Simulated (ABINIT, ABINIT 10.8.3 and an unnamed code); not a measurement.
## Na3OBr (Pm-3m): one GW calculation in two programs

Aim: repeat a many-body step on Na3OBr (Pm-3m) in a second program.

Calculated with ABINIT 10.8.3 and the unnamed code; PBEsol and many-body steps on it, plane waves.

### Step 1. The starting structure

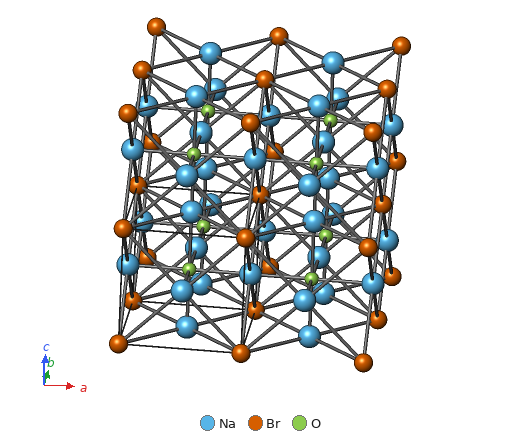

The starting structure, seen slightly off an axis (sodium blue, bromine orange, oxygen green). 2×2×2 cells are drawn. Some periodic images of atoms are drawn too.

The cell and positions are those that the Materials Project relaxed with its own functionals (PBE, PBE+U or r2SCAN), kept fixed.

### Step 2. Empty states on the mesh, 2×2×2 mesh, 187 bands

This step: ABINIT 10.8.3; DFT, PBEsol, plane waves, norm-conserving pseudopotentials.

The sums over transitions need many empty states on a uniform mesh; this step solves for them.

Contents of run.abi:

```
acell 3*1.0 Angstrom
rprim 
  4.533130000000 0.000000000000 0.000000000000
  0.000000000000 4.533130000000 0.000000000000
  0.000000000000 0.000000000000 4.533130000000
ntypat 3
znucl 11 35 8
natom 5
typat 1 1 1 2 3
xred 
  0.000000000000 0.500000000000 0.500000000000
  0.500000000000 0.000000000000 0.500000000000
  0.500000000000 0.500000000000 0.000000000000
  0.000000000000 0.000000000000 0.000000000000
  0.500000000000 0.500000000000 0.500000000000
pp_dirpath "pseudos"
pseudos "Na.upf, Br.upf, O.upf"
ecut 38
ngkpt 2 2 2
nshiftk 1
shiftk 0 0 0
kptopt 1
chksymbreak 0
iscf -2
irdden 1
istwfk *1
nband 187
nbdbuf 16
tolwfr 1e-09
nstep 60
prtvol 0
indata_prefix "in"
outdata_prefix "out"
tmpdata_prefix "tmp"
```

The run is started by

```sh
OMP_NUM_THREADS=1 mpirun -n 4 abinit run.abi > log
```

Numbers of over 12 decimals in the logs are rounded to 6 here.

The log of the run:

```text
.Version 10.8.3 of ABINIT. v10.8.2 released Aug 2026.

 Symmetries : space group Pm -3 m (#221); Bravais cP (primitive cubic)
[... echo of the input left out ...]
== DATASET  1 ==================================================================
-   mpi_nproc: 4, omp_nthreads: 1 (-1 if OMP is not activated)

--- !DatasetInfo
iteration_state: {dtset: 1, }
dimensions: {natom: 5, nkpt: 4, mband: 187, nsppol: 1, nspinor: 1, nspden: 1, mpw: 7088, }
cutoff_energies: {ecut:  38.0, pawecutdg:  -1.0, }
[...]
2.72497    2.74790    2.74790    2.74790    2.76920    2.76920    2.76920    2.82376
   2.82376    2.82376    2.85584    2.85584    2.91065    2.91067    2.96552    2.96605
   2.96837    2.99037    3.00798
 prteigrs : prtvol=0 or 1, do not print more k-points.

== END DATASET(S) ==============================================================
================================================================================

 -outvars: echo values of variables after computation  --------
            nband         187
             nkpt           4
          spgroup         221
 [... the other variables as echoed above ...]

 Calculation completed.
```

Run time: 53 s. Hardware: 4 MPI ranks of Arm Neoverse V1, shared host; peak memory 0.42 GiB; 3.5 min of CPU time.

Numbers from this step:

```
gap                                                           : 1.960 eV
k of the valence top                                          : 0, 0, 0
k of the conduction bottom                                    : 0, 0, 0
least direct gap                                              : 1.960 eV
k points computed                                             : 4
lowest point of the top converged band, above the valence top : 73.2231 eV
```

On this mesh the gap is 1.960 eV.

The density comes from a self-consistent run that is not shown.

### Step 3. Screening, 2×2×2 mesh, 81 bands, screening to 114.3 eV

The RPA dielectric matrix is built and inverted for each q.

This step: RPA screening on PBEsol, plane waves, norm-conserving pseudopotentials.

run.abi, as its differences from that of step 2:

```diff
@@ -23,10 +23,11 @@
 chksymbreak 0
-iscf -2
-irdden 1
 istwfk *1
-nband 187
-nbdbuf 16
-tolwfr 1e-09
-nstep 60
-prtvol 0
+occopt 1
+irdwfk 1
+optdriver 3
+nband 81
+ecuteps 4.2
+inclvkb 2
+awtr 1
+symchi 1
 indata_prefix "in"
```

The log of the run:

```text
.Version 10.8.3 of ABINIT. v10.8.2 released Aug 2026.

 Symmetries : space group Pm -3 m (#221); Bravais cP (primitive cubic)
[... echo of the input left out ...]
== DATASET  1 ==================================================================
-   mpi_nproc: 4, omp_nthreads: 1 (-1 if OMP is not activated)

--- !DatasetInfo
iteration_state: {dtset: 1, }
dimensions: {natom: 5, nkpt: 4, mband: 81, nsppol: 1, nspinor: 1, nspden: 1, mpw: 7088, }
cutoff_energies: {ecut:  38.0, pawecutdg:  -1.0, }
electrons: {nelect:   4.00000000E+01, charge:   0.00000000E+00, occopt:   1.00000000E+00, tsmear:   1.00000000E-02, }

 SCREENING: Calculation of the susceptibility and dielectric matrices

 Based on a program developped by R.W. Godby, V. Olevano, G. Onida, and L. Reining.
 Incorporated in ABINIT by V. Olevano, G.-M. Rignanese, and M. Torrent.
.Using double precision arithmetic ; gwpc =  8

[... cell and pseudopotentials left out ...]
--------------------------------------------------------------------------------

 ==== K-mesh for the wavefunctions ====
 Number of points in the irreducible wedge :     4
[... list of points left out ...]
 Together with 48 symmetry operations and time-reversal symmetry
 yields     8 points in the full Brillouin Zone.

 ==== Q-mesh for the screening function ====
 Number of points in the irreducible wedge :     4
[... list of points left out ...]
 Together with 48 symmetry operations and time-reversal symmetry
 yields     8 points in the full Brillouin Zone.

 setmesh: FFT mesh size selected  =    32x   32x   32
          total number of points  =        32768

 vcoul_init : cutoff-mode = AUXILIARY_FUNCTION
 q-points for optical limit:   1
     1)      0.000010    0.000020    0.000030

- screening: taking advantage of time-reversal symmetry
- Maximum band index for partially occupied states nbvw = 20
- Remaining bands to be divided among processors   nbcw = 61
- Number of bands treated by each node ~15

 Number of electrons calculated from density =   40.0000; Expected =   40.0000
 average of density, n =  0.063631
 r_s =    1.5539
 omega_plasma =   24.3327 [eV]

 calculating chi0 at frequencies [eV] :
  1    0.000000E+00    0.000000E+00
  2    0.000000E+00    2.433268E+01

--------------------------------------------------------------------------------
  q-point number  1        q = ( 0.000000, 0.000000, 0.000000) [r.l.u.]
--------------------------------------------------------------------------------
[... chi0 elements left out ...]
 For q-point:  0.000010 0.000020 0.000030
  dielectric constant =   4.3663
  dielectric constant without local fields =   4.8423

  Average fulfillment of the sum rule on Im[epsilon] for q-point    1 :     35.52  [%]
[... wings left out ...]
  q-point number  2        q = ( 0.500000, 0.000000, 0.000000) [r.l.u.]
--------------------------------------------------------------------------------
[... chi0 elements left out ...]
  Average fulfillment of the sum rule on Im[epsilon] for q-point    2 :     41.52  [%]

 [... 2 further q-points ...]
```

Run time: 9.8 s. Hardware: 4 MPI ranks; peak memory 0.8 GiB.

Numbers from this step:

| Property | Result |
| --- | --- |
| ε∞ with local fields, on this mesh, along the program's q direction | 4.366 |
| the same without local fields | 4.842 |
| plasma frequency | 24.33 eV |
| plane waves in the screening matrix | 251 |

Local fields lower ε∞ by 10 %. On a Γ-centred mesh this coarse the value itself is usually too large, while a short band sum pulls it down.

### Step 4. ABINIT, norm-conserving, Godby-Needs plasmon pole

The self-energy is evaluated for the states that the input lists, and the levels follow from it, in one-shot runs by the linearised quasiparticle equation.

This step: G0W0 on PBEsol, plane waves, norm-conserving pseudopotentials.

run.abi, as its differences from that of step 3:

```diff
@@ -26,8 +26,15 @@
 irdwfk 1
-optdriver 3
+optdriver 4
 nband 81
+gwcalctyp 0
+ecutsigx 38
+symsigma 1
+nkptgw 1
+kptgw 
+  0.0000000000 0.0000000000 0.0000000000
+bdgw 
+  18 23
 ecuteps 4.2
-inclvkb 2
-awtr 1
-symchi 1
+irdscr 1
+ppmodel 1
 indata_prefix "in"
```

The log of the run:

```text
.Version 10.8.3 of ABINIT. v10.8.2 released Aug 2026.

 Symmetries : space group Pm -3 m (#221); Bravais cP (primitive cubic)
[... echo of the input left out ...]
== DATASET  1 ==================================================================
-   mpi_nproc: 4, omp_nthreads: 1 (-1 if OMP is not activated)

--- !DatasetInfo
iteration_state: {dtset: 1, }
dimensions: {natom: 5, nkpt: 4, mband: 81, nsppol: 1, nspinor: 1, nspden: 1, mpw: 7088, }
cutoff_energies: {ecut:  38.0, pawecutdg:  -1.0, }
electrons: {nelect:   4.00000000E+01, charge:   0.00000000E+00, occopt:   1.00000000E+00, tsmear:   1.00000000E-02, }

 SIGMA: Calculation of the GW corrections

 Based on a program developped by R.W. Godby, V. Olevano, G. Onida, and L. Reining.
 Incorporated in ABINIT by V. Olevano, G.-M. Rignanese, and M. Torrent.
.Using double precision arithmetic ; gwpc =  8

[... cell and pseudopotentials left out ...]
--------------------------------------------------------------------------------

 ==== K-mesh for the wavefunctions ====
 Number of points in the irreducible wedge :     4
[... list of points left out ...]
 Together with 48 symmetry operations and time-reversal symmetry
 yields     8 points in the full Brillouin Zone.

 ==== Q-mesh for screening function ====
 Number of points in the irreducible wedge :     4
[... list of points left out ...]
 Together with 48 symmetry operations and time-reversal symmetry
 yields     8 points in the full Brillouin Zone.

 vcoul_init : cutoff-mode = AUXILIARY_FUNCTION
 q-points for optical limit:   1
     1)      0.000010    0.000020    0.000030
 setmesh: FFT mesh size selected  =    48x   48x   48
          total number of points  =       110592

 Number of electrons calculated from density =   40.0000; Expected =   40.0000
 average of density, n =  0.063631
 r_s =    1.5539
 omega_plasma =   24.3327 [eV]

 === KS Band Gaps ===
  >>>> For spin  1
   Minimum direct gap =   1.9597 [eV], located at k-point      :   0.0000  0.0000  0.0000
   Fundamental gap    =   1.9597 [eV], Top of valence bands at :   0.0000  0.0000  0.0000
                                       Bottom of conduction at :   0.0000  0.0000  0.0000
 SIGMA fundamental parameters:
 PLASMON POLE MODEL  1
 number of plane-waves for SigmaX                 7075
 number of plane-waves for SigmaC and W            251
 number of plane-waves for wavefunctions          7075
 number of bands                                    81
 number of independent spin polarizations            1
 number of spinorial components                      1
 number of k-points in IBZ                           4
 number of q-points in IBZ                           4
 number of symmetry operations                      48
 number of k-points in BZ                            8
 number of q-points in BZ                            8
 number of frequencies for dSigma/dE                 9
 frequency step for dSigma/dE [eV]                0.25
 number of omega for Sigma on real axis              0
 max omega for Sigma on real axis  [eV]           0.00
 zcut for avoiding poles [eV]                     0.10

 EPSILON^-1 parameters (SCR file):
 dimension of the eps^-1 matrix on file            251
 dimension of the eps^-1 matrix used               251
 number of plane-waves for wavefunctions          7075
 number of bands                                    81
 number of q-points in IBZ                           4
 number of frequencies                               2
 number of real frequencies                          1
 number of imag frequencies                          1

 matrix elements of self-energy operator (all in [eV])

 Perturbative Calculation

--- !SelfEnergy_ee
iteration_state: {dtset: 1, }
kpoint     : [   0.000,    0.000,    0.000, ]
spin       : 1
KS_gap     :    1.960
QP_gap     :    3.260
Delta_QP_KS:    1.300
data: !SigmaeeData |
     Band     E0 <VxcDFT>   SigX SigC(E0)      Z dSigC/dE  Sig(E)    E-E0       E
       18   1.551 -17.848 -23.042   4.605   0.740  -0.351 -18.284  -0.436   1.115
       19   1.551 -17.848 -23.042   4.605   0.740  -0.351 -18.284  -0.436   1.115
       20   1.551 -17.848 -23.042   4.605   0.740  -0.351 -18.284  -0.436   1.115
       21   3.511  -8.394  -4.327  -3.029   0.833  -0.201  -7.530   0.864   4.375
       22   6.438  -7.179  -2.942  -3.235   0.836  -0.196  -6.341   0.838   7.276
       23   6.438  -7.179  -2.942  -3.235   0.836  -0.196  -6.341   0.838   7.276

== END DATASET(S) ==============================================================
================================================================================

 -outvars: echo values of variables after computation  --------
           etotal      0.0000000000E+00
            nband          81
             nkpt           4
          spgroup         221
 [... the other variables as echoed above ...]

 Calculation completed.
```

Elapsed: 4.9 s, on 4 MPI ranks; peak memory 0.8 GiB.

This step gave:

```
G0W0 gap on the points computed              : 3.26 eV
starting gap on the mesh                     : 1.960 eV
k of the valence top                         : 0, 0, 0
k of the conduction bottom                   : 0, 0, 0
Z at the valence top                         : 0.74
Z at the conduction bottom                   : 0.833
least direct G0W0 gap on the computed points : 3.26 eV
```

The gap on the mesh goes from 1.96 eV to 3.26 eV, a correction of +1.30 eV.

### Step 5. Screening, 2×2×2 mesh, 81 bands, screening to 114.3 eV

This step: RPA screening on PBEsol, plane waves, norm-conserving pseudopotentials.

run.abi, as its differences from that of step 4:

```diff
@@ -26,15 +26,14 @@
 irdwfk 1
-optdriver 4
+optdriver 3
 nband 81
-gwcalctyp 0
-ecutsigx 38
-symsigma 1
-nkptgw 1
-kptgw 
-  0.0000000000 0.0000000000 0.0000000000
-bdgw 
-  18 23
 ecuteps 4.2
-irdscr 1
-ppmodel 1
+inclvkb 2
+awtr 1
+symchi 1
+gwcalctyp 2
+nfreqre 16
+freqremax 40 eV
+nfreqim 8
+spmeth 1
+nomegasf 120
 indata_prefix "in"
```

The log of the run:

```text
.Version 10.8.3 of ABINIT. v10.8.2 released Aug 2026.

 Symmetries : space group Pm -3 m (#221); Bravais cP (primitive cubic)
[... echo of the input left out ...]
== DATASET  1 ==================================================================
-   mpi_nproc: 4, omp_nthreads: 1 (-1 if OMP is not activated)

--- !DatasetInfo
iteration_state: {dtset: 1, }
dimensions: {natom: 5, nkpt: 4, mband: 81, nsppol: 1, nspinor: 1, nspden: 1, mpw: 7088, }
cutoff_energies: {ecut:  38.0, pawecutdg:  -1.0, }
electrons: {nelect:   4.00000000E+01, charge:   0.00000000E+00, occopt:   1.00000000E+00, tsmear:   1.00000000E-02, }

 SCREENING: Calculation of the susceptibility and dielectric matrices

 Based on a program developped by R.W. Godby, V. Olevano, G. Onida, and L. Reining.
 Incorporated in ABINIT by V. Olevano, G.-M. Rignanese, and M. Torrent.
.Using double precision arithmetic ; gwpc =  8

[... cell and pseudopotentials left out ...]
--------------------------------------------------------------------------------

 ==== K-mesh for the wavefunctions ====
 Number of points in the irreducible wedge :     4
[... list of points left out ...]
 Together with 48 symmetry operations and time-reversal symmetry
 yields     8 points in the full Brillouin Zone.

 ==== Q-mesh for the screening function ====
 Number of points in the irreducible wedge :     4
[... list of points left out ...]
 Together with 48 symmetry operations and time-reversal symmetry
 yields     8 points in the full Brillouin Zone.

 setmesh: FFT mesh size selected  =    32x   32x   32
          total number of points  =        32768

 vcoul_init : cutoff-mode = AUXILIARY_FUNCTION
 q-points for optical limit:   1
     1)      0.000010    0.000020    0.000030

- screening: taking advantage of time-reversal symmetry
- Maximum band index for partially occupied states nbvw = 20
- Remaining bands to be divided among processors   nbcw = 61
- Number of bands treated by each node ~15

 Number of electrons calculated from density =   40.0000; Expected =   40.0000
 average of density, n =  0.063631
 r_s =    1.5539
 omega_plasma =   24.3327 [eV]

 calculating chi0 at frequencies [eV] :
  1    0.000000E+00    0.000000E+00
  2    2.666667E+00    0.000000E+00
  3    5.333333E+00    0.000000E+00
[...]
23    0.000000E+00    6.197111E+01
 24    0.000000E+00    8.725600E+01

--------------------------------------------------------------------------------
  q-point number  1        q = ( 0.000000, 0.000000, 0.000000) [r.l.u.]
--------------------------------------------------------------------------------
[... chi0 elements left out ...]
  [... further frequencies ...]

 No. of calculated frequencies >  15, stop printing
 For q-point:  0.000010 0.000020 0.000030
  dielectric constant =   4.4546
  dielectric constant without local fields =   4.9390

  Average fulfillment of the sum rule on Im[epsilon] for q-point    1 :     35.52  [%]
[... wings left out ...]
  q-point number  2        q = ( 0.500000, 0.000000, 0.000000) [r.l.u.]
--------------------------------------------------------------------------------
[... chi0 elements left out ...]
  [... further frequencies ...]

 No. of calculated frequencies >  15, stop printing
  Average fulfillment of the sum rule on Im[epsilon] for q-point    2 :     41.53  [%]

 [... 2 further q-points ...]
```

Wall time 13 s (4 MPI ranks); peak memory 1.2 GiB; 52 s of CPU time.

This step gave:

| Quantity | Value |
| --- | --- |
| ε∞ with local fields, on this mesh, along the program's q direction | 4.455 |
| the same without local fields | 4.939 |
| plasma frequency | 24.33 eV |
| plane waves in the screening matrix | 251 |

[end of part 1 of 2]

[Paths, hosts, dates, memory and timing lines, banners, echoed tables and standing remarks are left out of the program output.]

[Logs are printed without paths, hosts, clocks, repeated set-up lines and the standing remarks that a program may print on its own settings, such as how far it seeks lower states.]

[Runs of the session that timed out or met a known fault of the program may be left out.]

[Hosts, paths, dates, database ids (printed as entryN), source tags and the programs' standing remarks are cut or masked in the printed files.]

[G0W0 gaps are taken among the corrected bands and points alone; a level outside them can change the order at an edge.]

[Where the unnamed code stands beside ABINIT at settings called matched, ABINIT's density can come from a denser mesh and the files from another edition; pairs whose starting gaps differed by over 0.03 eV were left out, so agreement reads better than it is.]
